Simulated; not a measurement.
## Run report: C, geometry relaxation (part 1 of 2)

- system: C (slab, 10 atoms in the cell)
- method: DFT PBE+D3(BJ), scalar-relativistic, plane waves, PAW, PAW set soft_1, no spin polarisation

The structure derives from an entry of the Crystallography Open Database. The input holds or restrains some coordinates. Forces given for the steps count only the free coordinates.

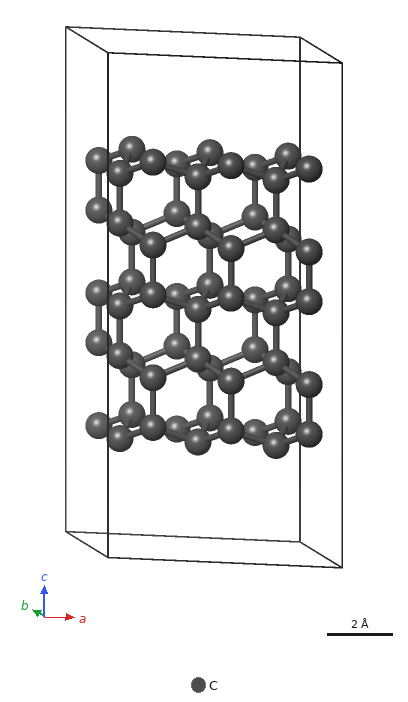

*The starting structure (ball-and-stick view of the 3 × 2 repeat of the cell, with the vacuum cut short, seen slightly off an axis). An atom can appear more than once, as a periodic image.*

Results in brief

```tsv
quantity	value
outcome	converged under the restraints of the input
electrons treated	40
free energy	−2505.6150 eV
work function, top face	4.41 eV
work function, bottom face	6.03 eV
Fermi energy	3.465 eV
gap on the k-point mesh	0.03 eV
final volume	123.79 Å³
work function (upper face)	4.41 eV
largest force (length of the vector) at the end, held atoms and coordinates included	4.420 eV/Å
hardware	2 threads of Arm Neoverse N1, 98 GiB of memory available, shared host
wall time	3.4 min (CPU time 6.7 min)
peak memory	0.35 GiB
```

Notes

The electronic state found may not be the lowest one.

The input
```yaml
crystal:
  lattice:
    - [2.5011997245, 0.0, 0.0]
    - [-1.2505998622, 2.1661025013, 0.0]
    - [0.0, 0.0, 22.849354455]
  atoms:
    - { symbol: C, position: [0.3333333333, 0.6666666667, 0.306354388] }
    - { symbol: C, position: [0.6666666667, 0.3333333333, 0.3292304218] }
    - { symbol: C, position: [0.6666666667, 0.3333333333, 0.3974581855] }
    - { symbol: C, position: [0.3333333333, 0.6666666667, 0.4203342193] }
    - { symbol: C, position: [0.3333333333, 0.6666666667, 0.4885619831] }
    - { symbol: C, position: [0.6666666667, 0.3333333333, 0.5114380169] }
    - { symbol: C, position: [0.6666666667, 0.3333333333, 0.5796657807] }
    - { symbol: C, position: [0.3333333333, 0.6666666667, 0.6025418145] }
    - { symbol: C, position: [0.3333333333, 0.6666666667, 0.6707695782] }
    - { symbol: C, position: [0.6666666667, 0.3333333333, 0.693645612] }
basis:
  ecutwfc: 420
kpoints:
  mp_grid: { grid: [12, 12, 1] }
hamiltonian:
  xc: pbe
  pseudopotentials: { kind: paw, paw: { folder: soft_1 } }
  dispersion: d3bj
scf:
  occupations: { method: gaussian, width: 0.05 }
output:
  forces: true
  eigenvalues: true
relax:
  adjacent_minimum: "off"
  f_tol: 0.03
  max_steps: 50
  constraints: [{ sites: [0, 1, 2, 3, 4] }]
efield:
  axis: 3
  dipole_correction: true
  ramp_width: 0.04
```

Launched with:
```bash
dft run input.yaml --threads 2 --pin off --max-ram 6144MiB --backend cpu --events-out ev --progress --plain --runs-dir out
```

The program's output
```
Engine: dft, aarch64-unknown-linux-gnu
Pseudopotentials: kind: paw
Pseudopotential: C, paw, valence charge 4, recommended cutoff 420 eV (normal), [file]
Functional definition: PBE
  parameter kappa = 0.804
  parameter beta = 0.06672455060314922
  exchange = pbe_x(kappa = kappa, mu = beta*pi^2/3)
  correlation = pbe_c(beta = beta)
Crystal: 10 atoms, lattice volume = 123.794 Å³
Basis set: ecut = 420 eV, 2411 PW (Γ), exchange–correlation on 36×36×320 points (8 copies of the dense FFT grid, shifted against one another)
Bands: 30, of which v1, the nominal top of the filled ones, is band 20 counted from 1 (19 counted from 0)
Symmetry: 6 space group operations
k-points: 19 of 144 (time reversal used)
Non-local potential: C, projectors of the file, l = 0: 2, l = 1: 2, l = 2: 1
PAW form: soft (Blöchl's): semilocal exchange-correlation on the pseudo side does not see the compensation charge
PAW one-centre angular grid: C, 110 points (default); XC on 64 Gauss nodes
Initial density: superposition of atomic densities (neutral atoms: chi_scale 0, normalization atom)
Initial wavefunctions: pseudopotential atomic-orbital guess
Functional: x = pbe(κ = 0.804, μ = 0.2195149727645171), c = pbe(β = 0.06672455060314922)
SCF iter   1: F=—  HF=-2507.273589 eV  |F-HF|=—  |Δ(HF+E_count)|=         —  Δρ=9.08e-2  dr2=7.80e0  ethr=3.10e-3  p=0.000 e·Å  D=1.33e-13 V/Å  ΔV_dip=-0.00 eV  dr2_dipole=2.20e-5  V_vac-E_F(+/−)=8.41/8.41 eV  ⟨swp⟩=7.8  Hψ=3396  notcnv=0  defer=20
efield: sawtooth ramp at fractional position 0.9800 (placed from the atoms, in the widest stretch of the axis that holds none; the zero of the levels goes with the place), width 0.0400; the density the first Hamiltonian is built on has a dipole p = 0.000 e·Å; the dipole correction subtracts the counter field D = 1.33e-13 V/Å, which shifts the + side's vacuum level by -0.00 eV against the − side's; the planar-averaged density in the ramp window peaks in size at 1.5e-6 e/Å³
preconditioner: auto → LDOS  [metal: Δε(μ)=0.025 eV  Ē_g=16.151 eV  σ=0.050 eV  W_gap=0.27  n_scr=16 (ndim 8)  ℏωp=21.1 eV  f_vac=0.471  D(μ)=11.83/eV (n_scr^D=156)  β→1.0]
SCF iter   2: F=—  HF=-2504.386947 eV  |F-HF|=—  |Δ(HF+E_count)|=    2.89e0  Δρ=2.27e-2  dr2=7.79e-1  ethr=3.10e-3  p=0.000 e·Å  D=6.35e-4 V/Å  ΔV_dip=-0.01 eV  dr2_dipole=1.72e-3  V_vac-E_F(+/−)=7.45/7.47 eV  ⟨swp⟩=4.3  Hψ=1651  notcnv=0  defer=62
SCF iter   3: F=—  HF=-2504.459436 eV  |F-HF|=—  |Δ(HF+E_count)|=   7.25e-2  Δρ=7.79e-3  dr2=2.87e-1  ethr=1.95e-3  p=0.001 e·Å  D=7.37e-4 V/Å  ΔV_dip=-0.02 eV  dr2_dipole=5.06e-5  V_vac-E_F(+/−)=7.16/7.17 eV  ⟨swp⟩=2.9  Hψ=1026  notcnv=0  defer=62
SCF iter   4: F=—  HF=-2504.463030 eV  |F-HF|=—  |Δ(HF+E_count)|=   3.59e-3  Δρ=5.65e-3  dr2=1.88e-1  ethr=7.18e-4  p=0.000 e·Å  D=4.79e-4 V/Å  ΔV_dip=-0.01 eV  dr2_dipole=8.88e-7  V_vac-E_F(+/−)=6.65/6.66 eV  ⟨swp⟩=2.6  Hψ=713  notcnv=0  defer=62
SCF iter   5: F=—  HF=-2504.451771 eV  |F-HF|=—  |Δ(HF+E_count)|=   1.13e-2  Δρ=3.83e-3  dr2=9.31e-2  ethr=4.70e-4  p=0.000 e·Å  D=3.28e-4 V/Å  ΔV_dip=-0.01 eV  dr2_dipole=4.56e-5  V_vac-E_F(+/−)=6.21/6.22 eV  ⟨swp⟩=3.1  Hψ=912  notcnv=0  defer=55
SCF iter   6: F=—  HF=-2504.443265 eV  |F-HF|=—  |Δ(HF+E_count)|=   8.51e-3  Δρ=3.24e-3  dr2=4.17e-2  ethr=2.33e-4  p=0.000 e·Å  D=1.36e-4 V/Å  ΔV_dip=-0.00 eV  dr2_dipole=5.58e-4  V_vac-E_F(+/−)=5.84/5.84 eV  ⟨swp⟩=3.3  Hψ=934  notcnv=0  defer=55
SCF iter   7: F=—  HF=-2504.439289 eV  |F-HF|=—  |Δ(HF+E_count)|=   3.98e-3  Δρ=1.63e-3  dr2=1.23e-2  ethr=1.04e-4  p=-0.000 e·Å  D=-1.56e-5 V/Å  ΔV_dip=0.00 eV  dr2_dipole=1.66e-4  V_vac-E_F(+/−)=5.75/5.75 eV  ⟨swp⟩=2.3  Hψ=700  notcnv=0  defer=53
SCF iter   8: F=—  HF=-2504.438392 eV  |F-HF|=—  |Δ(HF+E_count)|=   8.97e-4  Δρ=5.49e-4  dr2=6.23e-4  ethr=3.08e-5  p=-0.000 e·Å  D=-2.01e-5 V/Å  ΔV_dip=0.00 eV  dr2_dipole=3.30e-5  V_vac-E_F(+/−)=5.82/5.82 eV  ⟨swp⟩=2.6  Hψ=808  notcnv=0  defer=53
SCF iter   9: F=—  HF=-2504.438434 eV  |F-HF|=—  |Δ(HF+E_count)|=   4.22e-5  Δρ=2.04e-4  dr2=5.05e-5  ethr=1.56e-6  p=-0.000 e·Å  D=-2.18e-5 V/Å  ΔV_dip=0.00 eV  dr2_dipole=2.89e-6  V_vac-E_F(+/−)=5.86/5.86 eV  ⟨swp⟩=2.8  Hψ=1037  notcnv=0  defer=53
SCF iter  10: F=-2504.438454 eV  HF=-2504.438459 eV  |F-HF|=4.71e-6  |Δ(HF+E_count)|=   2.46e-5  Δρ=9.23e-5  dr2=1.15e-5  ethr=5.63e-8  p=-0.000 e·Å  D=-1.21e-5 V/Å  ΔV_dip=0.00 eV  dr2_dipole=2.01e-6  V_vac-E_F(+/−)=5.88/5.88 eV  ⟨swp⟩=18.2  Hψ=4258  notcnv=0
SCF 1 converged in 10 iterations: F = -2504.438454 eV  dr2 = 1.15e-5
  greatest PAW one-centre occupation: 0.657 electrons in one spin orbital (limit 2), on the C atom at site 0 (counted from 0), in its partial waves of l = 0
relax step   1: F+E_penalty+E_count = -2504.43845417 eV  Δ(F+E_penalty+E_count) = +0.000e0 eV  max|allowed force component| = 4.408e0 eV/Å  Δτ_max = 0.0000 Å  (10 SCF iters, dr2 threshold 2.25e-5 eV, accepted)
Initial density: handed on by an earlier stage of this run
Initial wavefunctions: those handed on with the density
SCF iter   1: F=—  HF=-2504.855760 eV  |F-HF|=—  |Δ(HF+E_count)|=         —  Δρ=3.64e-2  dr2=3.18e1  ethr=3.10e-3  p=-0.000 e·Å  D=-1.22e-5 V/Å  ΔV_dip=0.00 eV  dr2_dipole=2.42e1  V_vac-E_F(+/−)=5.77/5.77 eV  ⟨swp⟩=4.4  Hψ=1577  notcnv=0  defer=47
efield: sawtooth ramp at fractional position 0.9800 (handed on by an earlier solve), width 0.0400; the density the first Hamiltonian is built on has a dipole p = -0.000 e·Å; the dipole correction subtracts the counter field D = -1.22e-5 V/Å, which shifts the + side's vacuum level by +0.00 eV against the − side's; the planar-averaged density in the ramp window peaks in size at 2.1e-6 e/Å³
preconditioner: auto → LDOS  [metal: Δε(μ)=0.017 eV  Ē_g=15.888 eV  σ=0.050 eV  W_gap=0.19  n_scr=16 (ndim 8)  ℏωp=21.1 eV  f_vac=0.482  D(μ)=8.30/eV (n_scr^D=114)  β→1.0]
SCF iter   2: F=—  HF=-2504.748596 eV  |F-HF|=—  |Δ(HF+E_count)|=   1.07e-1  Δρ=2.13e-2  dr2=9.21e0  ethr=3.10e-3  p=0.019 e·Å  D=2.75e-2 V/Å  ΔV_dip=-0.63 eV  dr2_dipole=6.92e0  V_vac-E_F(+/−)=5.30/5.92 eV  ⟨swp⟩=2.1  Hψ=806  notcnv=0  defer=59
SCF iter   3: F=—  HF=-2504.742718 eV  |F-HF|=—  |Δ(HF+E_count)|=   5.88e-3  Δρ=2.14e-3  dr2=1.30e-2  ethr=3.10e-3  p=0.014 e·Å  D=1.99e-2 V/Å  ΔV_dip=-0.46 eV  dr2_dipole=1.99e-5  V_vac-E_F(+/−)=5.42/5.87 eV  ⟨swp⟩=1.5  Hψ=553  notcnv=0  defer=59
SCF iter   4: F=—  HF=-2504.739420 eV  |F-HF|=—  |Δ(HF+E_count)|=   3.30e-3  Δρ=1.49e-3  dr2=8.31e-3  ethr=3.25e-5  p=0.015 e·Å  D=2.25e-2 V/Å  ΔV_dip=-0.51 eV  dr2_dipole=2.64e-4  V_vac-E_F(+/−)=5.36/5.87 eV  ⟨swp⟩=2.4  Hψ=1087  notcnv=0  defer=63
SCF iter   5: F=—  HF=-2504.738855 eV  |F-HF|=—  |Δ(HF+E_count)|=   5.64e-4  Δρ=1.43e-3  dr2=2.88e-2  ethr=2.08e-5  p=0.018 e·Å  D=2.68e-2 V/Å  ΔV_dip=-0.61 eV  dr2_dipole=1.93e-2  V_vac-E_F(+/−)=5.26/5.88 eV  ⟨swp⟩=1.6  Hψ=548  notcnv=0  defer=63  recentre
SCF iter   6: F=—  HF=-2504.738735 eV  |F-HF|=—  |Δ(HF+E_count)|=   1.20e-4  Δρ=4.16e-4  dr2=1.57e-3  ethr=2.08e-5  p=0.019 e·Å  D=2.84e-2 V/Å  ΔV_dip=-0.65 eV  dr2_dipole=1.08e-4  V_vac-E_F(+/−)=5.23/5.88 eV  ⟨swp⟩=1.3  Hψ=544  notcnv=0  defer=63
SCF iter   7: F=—  HF=-2504.738662 eV  |F-HF|=—  |Δ(HF+E_count)|=   7.34e-5  Δρ=2.96e-4  dr2=7.58e-4  ethr=3.93e-6  p=0.019 e·Å  D=2.81e-2 V/Å  ΔV_dip=-0.64 eV  dr2_dipole=1.73e-4  V_vac-E_F(+/−)=5.25/5.89 eV  ⟨swp⟩=1.9  Hψ=580  notcnv=0  defer=63
SCF iter   8: F=—  HF=-2504.738627 eV  |F-HF|=—  |Δ(HF+E_count)|=   3.45e-5  Δρ=1.55e-4  dr2=1.34e-4  ethr=1.90e-6  p=0.019 e·Å  D=2.71e-2 V/Å  ΔV_dip=-0.62 eV  dr2_dipole=2.86e-5  V_vac-E_F(+/−)=5.28/5.90 eV  ⟨swp⟩=2.0  Hψ=613  notcnv=0  defer=63
SCF iter   9: F=-2504.738593 eV  HF=-2504.738631 eV  |F-HF|=3.71e-5  |Δ(HF+E_count)|=   3.10e-6  Δρ=9.61e-5  dr2=3.58e-5  ethr=2.50e-7  p=0.018 e·Å  D=2.68e-2 V/Å  ΔV_dip=-0.61 eV  dr2_dipole=6.78e-6  V_vac-E_F(+/−)=5.29/5.90 eV  ⟨swp⟩=15.1  Hψ=3571  notcnv=0
SCF 2 converged in 9 iterations: F = -2504.738593 eV  dr2 = 3.58e-5
  greatest PAW one-centre occupation: 0.662 electrons in one spin orbital (limit 2), on the C atom at site 9 (counted from 0), in its partial waves of l = 0
relax step   2: F+E_penalty+E_count = -2504.73859347 eV  Δ(F+E_penalty+E_count) = -3.001e-1 eV  max|allowed force component| = 2.675e0 eV/Å  Δτ_max = 0.0881 Å  (9 SCF iters, dr2 threshold 1.00e-4 eV, accepted)
[... from here on the SCF iterations and repeated set-up lines of each step are left out, up to the last step ...]
SCF 3 converged in 13 iterations: F = -2504.927408 eV  dr2 = 4.09e-5
relax step   3: F+E_penalty+E_count = -2504.92740800 eV  Δ(F+E_penalty+E_count) = -1.888e-1 eV  max|allowed force component| = 1.167e0 eV/Å  Δτ_max = 0.1981 Å  (13 SCF iters, dr2 threshold 1.00e-4 eV, accepted)
SCF 4 converged in 10 iterations: F = -2504.958104 eV  dr2 = 8.30e-6
relax step   4: F+E_penalty+E_count = -2504.95810375 eV  Δ(F+E_penalty+E_count) = -3.070e-2 eV  max|allowed force component| = 2.636e-1 eV/Å  Δτ_max = 0.0407 Å  (10 SCF iters, dr2 threshold 1.00e-4 eV, accepted)
SCF 5 converged in 8 iterations: F = -2504.967759 eV  dr2 = 3.08e-6
relax step   5: F+E_penalty+E_count = -2504.96775941 eV  Δ(F+E_penalty+E_count) = -9.656e-3 eV  max|allowed force component| = 2.736e-1 eV/Å  Δτ_max = 0.0516 Å  (8 SCF iters, dr2 threshold 4.34e-6 eV, accepted)
SCF 6 converged in 12 iterations: F = -2504.997412 eV  dr2 = 1.06e-7
relax step   6: F+E_penalty+E_count = -2504.99741168 eV  Δ(F+E_penalty+E_count) = -2.965e-2 eV  max|allowed force component| = 3.990e-1 eV/Å  Δτ_max = 0.1262 Å  (12 SCF iters, dr2 threshold 4.68e-6 eV, accepted)
SCF 7 converged in 9 iterations: F = -2505.101229 eV  dr2 = 1.90e-5
relax step   7: F+E_penalty+E_count = -2505.10122891 eV  Δ(F+E_penalty+E_count) = -1.038e-1 eV  max|allowed force component| = 4.328e-1 eV/Å  Δτ_max = 0.1935 Å  (9 SCF iters, dr2 threshold 1.00e-4 eV, accepted)
SCF 8 converged in 8 iterations: F = -2505.194823 eV  dr2 = 3.05e-5
relax step   8: F+E_penalty+E_count = -2505.19482338 eV  Δ(F+E_penalty+E_count) = -9.359e-2 eV  max|allowed force component| = 3.236e-1 eV/Å  Δτ_max = 0.2000 Å  (8 SCF iters, dr2 threshold 1.00e-4 eV, accepted)
SCF 9 converged in 8 iterations: F = -2505.260375 eV  dr2 = 2.45e-5
relax step   9: F+E_penalty+E_count = -2505.26037459 eV  Δ(F+E_penalty+E_count) = -6.555e-2 eV  max|allowed force component| = 2.615e-1 eV/Å  Δτ_max = 0.1941 Å  (8 SCF iters, dr2 threshold 5.85e-5 eV, accepted)
SCF 10 converged in 9 iterations: F = -2505.301753 eV  dr2 = 5.89e-6
relax step  10: F+E_penalty+E_count = -2505.30175266 eV  Δ(F+E_penalty+E_count) = -4.138e-2 eV  max|allowed force component| = 1.195e-1 eV/Å  Δτ_max = 0.2000 Å  (9 SCF iters, dr2 threshold 3.82e-5 eV, accepted)
SCF 11 converged in 12 iterations: F = -2505.330613 eV  dr2 = 4.83e-7
relax step  11: F+E_penalty+E_count = -2505.33061299 eV  Δ(F+E_penalty+E_count) = -2.886e-2 eV  max|allowed force component| = 1.304e-1 eV/Å  Δτ_max = 0.2000 Å  (12 SCF iters, dr2 threshold 2.99e-6 eV, accepted)
SCF 12 converged in 11 iterations: F = -2505.362480 eV  dr2 = 5.87e-7
relax step  12: F+E_penalty+E_count = -2505.36247993 eV  Δ(F+E_penalty+E_count) = -3.187e-2 eV  max|allowed force component| = 3.171e-1 eV/Å  Δτ_max = 0.2000 Å  (11 SCF iters, dr2 threshold 3.55e-6 eV, accepted)
SCF 13 converged in 8 iterations: F = -2505.403927 eV  dr2 = 2.73e-6
relax step  13: F+E_penalty+E_count = -2505.40392663 eV  Δ(F+E_penalty+E_count) = -4.145e-2 eV  max|allowed force component| = 5.465e-1 eV/Å  Δτ_max = 0.1978 Å  (8 SCF iters, dr2 threshold 1.00e-4 eV, accepted)
SCF 14 converged in 7 iterations: F = -2505.456893 eV  dr2 = 2.11e-5
relax step  14: F+E_penalty+E_count = -2505.45689257 eV  Δ(F+E_penalty+E_count) = -5.297e-2 eV  max|allowed force component| = 6.108e-1 eV/Å  Δτ_max = 0.1961 Å  (7 SCF iters, dr2 threshold 1.00e-4 eV, accepted)
SCF 15 converged in 7 iterations: F = -2505.527266 eV  dr2 = 2.66e-5
relax step  15: F+E_penalty+E_count = -2505.52726627 eV  Δ(F+E_penalty+E_count) = -7.037e-2 eV  max|allowed force component| = 5.222e-1 eV/Å  Δτ_max = 0.1954 Å  (7 SCF iters, dr2 threshold 1.00e-4 eV, accepted)
SCF 16 converged in 15 iterations: F = -2505.578417 eV  dr2 = 5.06e-7
relax step  16: F+E_penalty+E_count = -2505.57841728 eV  Δ(F+E_penalty+E_count) = -5.115e-2 eV  max|allowed force component| = 2.256e-1 eV/Å  Δτ_max = 0.1962 Å  (15 SCF iters, dr2 threshold 1.00e-4 eV, accepted)
SCF 17 converged in 8 iterations: F = -2505.604784 eV  dr2 = 8.02e-6
relax step  17: F+E_penalty+E_count = -2505.60478408 eV  Δ(F+E_penalty+E_count) = -2.637e-2 eV  max|allowed force component| = 2.172e-1 eV/Å  Δτ_max = 0.1923 Å  (8 SCF iters, dr2 threshold 9.50e-6 eV, accepted)
SCF 18 converged in 13 iterations: F = -2505.613148 eV  dr2 = 3.74e-7
relax step  18: F+E_penalty+E_count = -2505.61314833 eV  Δ(F+E_penalty+E_count) = -8.364e-3 eV  max|allowed force component| = 1.614e-2 eV/Å  Δτ_max = 0.1728 Å  (13 SCF iters, dr2 threshold 8.80e-6 eV, accepted)
SCF 19 converged in 4 iterations: F = -2505.613149 eV  dr2 = 4.77e-9
relax step  19: F+E_penalty+E_count = -2505.61314902 eV  Δ(F+E_penalty+E_count) = -6.913e-7 eV  max|allowed force component| = 1.618e-2 eV/Å  Δτ_max = 0.0000 Å  (4 SCF iters, accepted)
SCF 20 converged in 15 iterations: F = -2505.614622 eV  dr2 = 3.32e-11
relax step  20: F+E_penalty+E_count = -2505.61462227 eV  Δ(F+E_penalty+E_count) = -1.473e-3 eV  max|allowed force component| = 5.331e-2 eV/Å  Δτ_max = 0.1218 Å  (15 SCF iters, accepted)
SCF 21 converged in 6 iterations: F = -2505.614832 eV  dr2 = 3.71e-7
relax step  21: F+E_penalty+E_count = -2505.61483247 eV  Δ(F+E_penalty+E_count) = -2.102e-4 eV  max|allowed force component| = 6.569e-2 eV/Å  Δτ_max = 0.0398 Å  (6 SCF iters, dr2 threshold 2.84e-6 eV, accepted)
SCF 22 converged in 5 iterations: F = -2505.614993 eV  dr2 = 5.97e-7
relax step  22: F+E_penalty+E_count = -2505.61499264 eV  Δ(F+E_penalty+E_count) = -1.602e-4 eV  max|allowed force component| = 1.267e-3 eV/Å  Δτ_max = 0.0052 Å  (5 SCF iters, dr2 threshold 4.32e-6 eV, accepted)
iter 1 solved again at ethr=1.60e-9 eV; its pass at ethr=3.10e-3 eV (dr2=6.39e-7 eV) is discarded
SCF iter   1: F=—  HF=-2505.615029 eV  |F-HF|=—  |Δ(HF+E_count)|=         —  Δρ=1.18e-5  dr2=6.39e-7  ethr=1.60e-9  p=0.048 e·Å  D=7.08e-2 V/Å  ΔV_dip=-1.62 eV  dr2_dipole=5.35e-8  V_vac-E_F(+/−)=4.41/6.03 eV  ⟨swp⟩=1.0  Hψ=1596  notcnv=0
efield: sawtooth ramp at fractional position 0.0252 (handed on by an earlier solve), width 0.0400; the density the first Hamiltonian is built on has a dipole p = 0.048 e·Å; the dipole correction subtracts the counter field D = 7.08e-2 V/Å, which shifts the + side's vacuum level by -1.62 eV against the − side's; the planar-averaged density in the ramp window peaks in size at 3.9e-6 e/Å³
preconditioner: auto → LDOS  [metal: Δε(μ)=0.027 eV  Ē_g=15.271 eV  σ=0.050 eV  W_gap=0.30  n_scr=16 (ndim 8)  ℏωp=21.1 eV  f_vac=0.379  D(μ)=1.62/eV (n_scr^D=10)  β→1.0]
SCF iter   2: F=—  HF=-2505.614993 eV  |F-HF|=—  |Δ(HF+E_count)|=   3.57e-5  Δρ=1.61e-5  dr2=2.67e-6  ethr=1.60e-9  p=0.048 e·Å  D=7.08e-2 V/Å  ΔV_dip=-1.62 eV  dr2_dipole=8.02e-7  V_vac-E_F(+/−)=4.41/6.03 eV  ⟨swp⟩=2.0  Hψ=838  notcnv=0
SCF iter   3: F=—  HF=-2505.614993 eV  |F-HF|=—  |Δ(HF+E_count)|=  5.84e-10  Δρ=5.60e-6  dr2=3.68e-7  ethr=1.60e-9  p=0.048 e·Å  D=7.08e-2 V/Å  ΔV_dip=-1.62 eV  dr2_dipole=1.81e-7  V_vac-E_F(+/−)=4.41/6.03 eV  ⟨swp⟩=1.6  Hψ=526  notcnv=0
SCF iter   4: F=-2505.614993 eV  HF=-2505.614993 eV  |F-HF|=1.88e-8  |Δ(HF+E_count)|=  6.87e-11  Δρ=1.33e-6  dr2=1.31e-8  ethr=2.50e-10  p=0.048 e·Å  D=7.08e-2 V/Å  ΔV_dip=-1.62 eV  dr2_dipole=7.50e-9  V_vac-E_F(+/−)=4.41/6.03 eV  ⟨swp⟩=6.9  Hψ=2360  notcnv=0
SCF 23 converged in 4 iterations: F = -2505.614993 eV  dr2 = 1.31e-8
relax step  23: F+E_penalty+E_count = -2505.61499318 eV  Δ(F+E_penalty+E_count) = -5.409e-7 eV  max|allowed force component| = 1.075e-3 eV/Å  Δτ_max = 0.0000 Å  (4 SCF iters, accepted)
```
